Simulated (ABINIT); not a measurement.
# AlGaN₂: electron bands

AlGaN₂ (space group P3m1, No. 156); a = 3.145 Å and c = 5.097 Å. The plot shows bands calculated in ABINIT with the LDA functional (a plane-wave cutoff of 980 eV). Dots are the computed points. Zero is the top of the valence band.

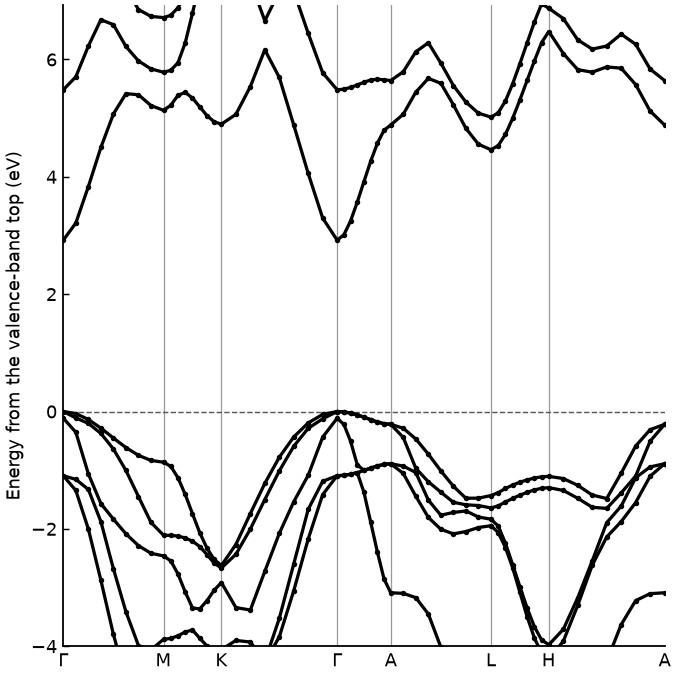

Both band edges lie at Γ on this path. The smallest gap on the path, 2.92 eV, is a vertical one to within 0.01 eV. Gaps from LDA tend to fall short of measured ones, often by a third or more. The structure is taken as given: this run doesn't tell whether it is the form that the compound takes at room conditions.

| point | highest filled (eV) | lowest empty (eV) | difference (eV) |
| --- | --- | --- | --- |
| Γ | 0.00 | 2.92 | 2.92 |
| M | −0.86 | 5.13 | 6.00 |
| K | −2.62 | 4.90 | 7.52 |
| A | −0.22 | 4.88 | 5.10 |
| L | −1.43 | 4.46 | 5.89 |
| H | −1.11 | 6.48 | 7.58 |

Wall times in the study that this comes from, which may hold more runs than are used here (ABINIT, LDA, AlGaN2, 4 atoms, cutoff 36 Ha), all on 1 thread of Arm Neoverse V1, shared host:

| run | k-mesh | wall time |
| --- | --- | --- |
| SCF | 6×6×4 | 58 s |
| bands | – | 87 s |

Each time is that of one step. Some steps read the files of earlier runs, which need not all be listed here.
